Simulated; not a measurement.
**Single-point calculation of TaN**

- system: TaN (8 atoms in the cell)
- method: DFT PBE, scalar-relativistic, plane waves, PAW, no spin polarisation

The structure derives from an entry of the Crystallography Open Database. It belongs to a series of runs on one base structure; here: band edges of the strained film's bulk. Figures and captions count atoms from 1; the log counts them from 0 in places.

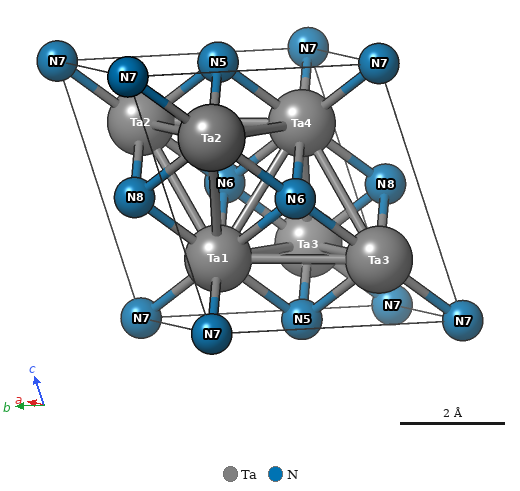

*The structure (ball-and-stick view of the reduced cell, seen at an oblique angle; atoms are numbered from 1 in the order of the input). An atom can appear more than once, as a periodic image.*

Near neighbours in the periodic cell (some may lie outside the picture): Ta has 6 N at 2.21 Å and 12 Ta at 3.12 Å; N has 6 Ta at 2.21 Å.

### The input
```yaml
crystal:
  lattice:
    - [6.2432718349, 1.0006e-06, 0.0046520162]
    - [-3.1216350508, 5.4068325121, -0.0046520163]
    - [-1.558916167, 0.9000406687, 2.5475600458]
  atoms:
    - { symbol: Ta, position: [0.25, 0.25, 0.5] }
    - { symbol: Ta, position: [0.75, 0.25, 0.5] }
    - { symbol: Ta, position: [0.25, 0.75, 0.5] }
    - { symbol: Ta, position: [0.75, 0.75, 0.5] }
    - { symbol: "N", position: [0.0, 0.5, 0.0] }
    - { symbol: "N", position: [0.5, 0.5, 0.0] }
    - { symbol: "N", position: [0.0, 0.0, 0.0] }
    - { symbol: "N", position: [0.5, 0.0, 0.0] }
basis:
  ecutwfc: 420
kpoints:
  mp_grid: { grid: [6, 6, 13] }
hamiltonian:
  xc: pbe
scf:
  occupations: { method: gaussian, width: 0.1 }
output:
  forces: true
  stress: true
  eigenvalues: true
```

Run on 8 threads of Intel Xeon (Granite Rapids), 32 GiB of memory available, shared host.

Launch command:
```bash
dft run input.yaml --threads 8 --pin off --max-ram 20480MiB --backend cpu --events-out ev --progress --plain --runs-dir out
```

### Output
```
Engine: dft, x86_64-unknown-linux-gnu
Pseudopotentials: kind: paw
Pseudopotential: Ta, paw, valence charge 13, recommended cutoff 420 eV (normal), Ta.paw
Pseudopotential: N, paw, valence charge 5, recommended cutoff 420 eV (normal), N.paw
Functional definition: PBE
  parameter kappa = 0.804
  parameter beta = 0.06672455060314922
  exchange = pbe_x(kappa = kappa, mu = beta*pi^2/3)
  correlation = pbe_c(beta = beta)
Crystal: 8 atoms, lattice volume = 86.049 Å³
Basis set: ecut = 420 eV, 1675 PW (Γ), exchange–correlation on 90×90×48 points (8 copies of the dense FFT grid, shifted against one another)
Bands: 44, of which v1, the nominal top of the filled ones, is band 36 counted from 1 (35 counted from 0)
Symmetry: 16 space group operations
Space group: C2/m (ITA 12), of the structure as read, at distance tolerance 4.4e-5 Å
k-points: 139 of 468
Non-local potential: Ta, projectors of the file, l = 0: 3, l = 1: 2, l = 2: 2, l = 3: 1
Non-local potential: N, projectors of the file, l = 0: 2, l = 1: 2, l = 2: 1
PAW form: soft (Blöchl's): semilocal exchange-correlation on the pseudo side does not see the compensation charge
PAW one-centre angular grid: Ta, 590 points (default); XC on 64 Gauss nodes
PAW one-centre angular grid: N, 110 points (default); XC on 64 Gauss nodes
Initial density: superposition of atomic densities (neutral atoms: chi_scale 0, normalization atom), corrected by the library's trained network
Initial wavefunctions: pseudopotential atomic-orbital guess
Functional: x = pbe(κ = 0.804, μ = 0.2195149727645171), c = pbe(β = 0.06672455060314922)
SCF iter   1: F=—  HF=-41271.680475 eV  |F-HF|=—  |Δ(HF+E_count)|=         —  Δρ=1.86e-3  dr2=1.50e-3  ethr=1.77e-3  ⟨swp⟩=5.4  Hψ=23285  notcnv=0
preconditioner: auto → Kerker (q_TF=auto, 2.648 Å⁻¹)  [metal: Δε(μ)=0.010 eV  Ē_g=9.558 eV  σ=0.100 eV  W_gap=0.06  n_scr=30 (ndim 8)  ℏωp=25.3 eV  f_vac=0.000  D(μ)=3.32/eV (n_scr^D=30)]
SCF iter   2: F=—  HF=-41271.679988 eV  |F-HF|=—  |Δ(HF+E_count)|=   4.88e-4  Δρ=1.02e-3  dr2=2.68e-4  ethr=2.09e-6  ⟨swp⟩=2.0  Hψ=12247  notcnv=0
SCF iter   3: F=—  HF=-41271.680416 eV  |F-HF|=—  |Δ(HF+E_count)|=   4.28e-4  Δρ=4.30e-4  dr2=6.92e-5  ethr=3.73e-7  ⟨swp⟩=2.0  Hψ=8627  notcnv=0
SCF iter   4: F=—  HF=-41271.680466 eV  |F-HF|=—  |Δ(HF+E_count)|=   5.08e-5  Δρ=5.65e-5  dr2=2.10e-6  ethr=9.62e-8  ⟨swp⟩=2.0  Hψ=8223  notcnv=0
iter 5 did not close the SCF: its close was put off for the readings that it lacked (scf_convergence_deferred on its scf_iter line)
SCF iter   5: F=-41271.680467 eV  HF=-41271.680467 eV  |F-HF|=5.60e-9  |Δ(HF+E_count)|=   5.77e-7  Δρ=9.44e-6  dr2=4.36e-8  ethr=2.92e-9  ⟨swp⟩=2.0  Hψ=8537  notcnv=0
SCF iter   6: F=-41271.680467 eV  HF=-41271.680467 eV  |F-HF|=6.18e-10  |Δ(HF+E_count)|=   2.16e-8  Δρ=2.09e-6  dr2=2.13e-9  ethr=6.06e-11  ⟨swp⟩=6.3  Hψ=23756  notcnv=0
SCF 1 converged in 6 iterations: F = -41271.680467 eV  dr2 = 2.13e-9
  greatest PAW one-centre occupation: 0.999 electrons in one spin orbital (limit 2), on the Ta atom at site 3 (counted from 0), in its partial waves of l = 0
```

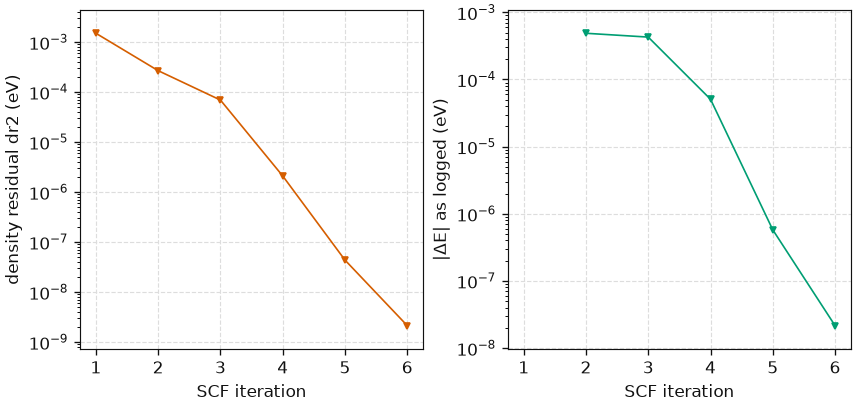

*Convergence of the self-consistent field: density residual dr2 and size of the energy change against the SCF iteration.*

The residual falls at every step.

```
SCF converged after 6 iterations
Free energy (F): -41271.680467 eV
Harris-Foulkes:  -41271.680467 eV  (|F-HF|=6.18e-10)
Internal energy: -41271.663855 eV  (E = F + TS)
E sigma→0 (E₀):  -41271.672161 eV
Entropy (-TS):   -0.016612 eV (-2.077 meV/atom)
Fermi energy:    21.399353 eV
--- Per-component energies (eV) ---
  E_band       = -194.283402
  E_kinetic    = 2002.081693
  E_local      = -2364.227163  (includes V_loc(G=0)·N_el)
  E_nonlocal   = 239.375326
  E_hartree    = 794.400599
  E_xc         = -1119.968133
  E_vxc        = -1129.879950  (∫ρ·V_xc dr)
  E_paw        = -34096.969791  (= ΣΔE_a)
  E_vpaw       = -530.434964  (= ΣTr[D̂ρ^β])
  E_aug_tail   = 0.000619  (compensation charges beyond the density's cutoff)
  E_ewald      = -6726.357006
  E_smearing   = -0.016612  (= −TS)
  E_closure    = -0.000000  (closes the sum)
  Σ components = -41271.680467   (vs F -41271.680467, Δ=0.00e0)
--- Forces (eV/Å), atoms counted from 1 ---
  atom   1  Ta    -0.00000000    -0.00000000     0.00000000
  atom   2  Ta     0.00000000     0.00000000     0.00000000
  atom   3  Ta     0.00000000     0.00000000     0.00000000
  atom   4  Ta     0.00000000     0.00000000     0.00000000
  atom   5  N      0.00000000    -0.00000000     0.00000000
  atom   6  N      0.00000000     0.00000000     0.00000000
  atom   7  N     -0.00000000    -0.00000000     0.00000000
  atom   8  N     -0.00000000     0.00000000     0.00000000
  max |Σ_I F_I| component: 3.07e-26 eV/Å
--- Stress (GPa, compression-positive) ---
        0.563793       0.303654       0.013418
        0.303654       0.914423      -0.007747
        0.013418      -0.007747      -0.000270
  P = ⅓ Tr σ = 0.4926 GPa (4.926 kbar)
--- Band table (eV; the first three rows and the last of 139) ---
  k-point 0: bands = ["-48.0481", "-47.9948", "-47.9948", "-47.9775", "-15.1204", "-15.1204", "-14.9991", "-14.5725", "-14.5700", "-14.3812", "-14.3812", "-14.3768", "-14.3768", "-14.3025", "-14.3005", "-14.2985", "2.6844", "3.9096", "5.6158", "5.6158", "11.1608", "11.1608", "13.9329", "13.9329", "13.9424", "13.9424", "14.7972", "16.0584", "16.8222", "16.8284", "17.6353", "17.6408", "17.6453", "19.3615", "19.3696", "19.3824", "21.5057", "21.5247", "22.8394", "23.3034", "23.3034", "23.3124", "23.3124", "23.3891"]
  k-point 1: bands = ["-48.0451", "-47.9938", "-47.9938", "-47.9784", "-15.0984", "-15.0984", "-14.9802", "-14.5874", "-14.5617", "-14.4064", "-14.4064", "-14.3915", "-14.3915", "-14.3503", "-14.3057", "-14.3050", "2.8228", "3.9949", "5.4992", "5.4992", "11.3676", "11.3676", "14.0012", "14.0012", "14.0640", "14.0640", "14.6520", "15.6483", "16.5830", "16.9223", "17.1649", "17.1653", "17.2348", "19.5930", "19.5967", "19.6669", "22.0667", "22.0865", "22.4909", "22.4909", "23.2743", "23.3838", "23.3838", "23.4210"]
  k-point 2: bands = ["-48.0366", "-47.9910", "-47.9910", "-47.9811", "-15.0396", "-15.0396", "-14.9418", "-14.6202", "-14.5314", "-14.4875", "-14.4817", "-14.4817", "-14.4228", "-14.4228", "-14.3187", "-14.3175", "3.2159", "4.2367", "5.1934", "5.1934", "11.9484", "11.9484", "14.1512", "14.1803", "14.1803", "14.4259", "14.4259", "15.0262", "15.5816", "15.9997", "16.2704", "16.2721", "18.0400", "20.0611", "20.1056", "20.1128", "21.1042", "21.1042", "23.3474", "23.3694", "23.5704", "23.5704", "23.5944", "23.5944"]
  k-point 138: bands = ["-47.9993", "-47.9908", "-47.9773", "-47.9773", "-14.9011", "-14.8700", "-14.8163", "-14.8163", "-14.7649", "-14.7649", "-14.6520", "-14.5896", "-14.5896", "-14.5692", "-14.3972", "-14.3644", "4.5555", "4.5555", "4.7924", "4.9777", "12.3630", "12.5060", "14.0023", "14.0023", "14.2980", "14.3116", "14.6826", "14.6826", "14.7323", "14.7475", "14.7475", "14.9474", "20.8179", "20.8179", "21.5484", "21.6737", "21.6737", "21.7565", "22.2081", "22.3059", "22.7527", "23.3208", "24.1312", "24.6309"]
```

### Summary

- outcome: converged
- space group (tolerance 0.01 Å): Fm-3m (225)
- electrons treated: 72
- free energy: −41271.6805 eV
- Fermi energy: 21.399 eV
- gap on the k-point mesh: none (metallic)
- pressure: 0.49 GPa
- largest force (length of the vector): under 0.001 eV/Å
- wall time: 1.9 s (CPU time 13 s)
- peak memory: 0.8 GiB

### Notes

Spin–orbit coupling is left out, which matters for Ta.
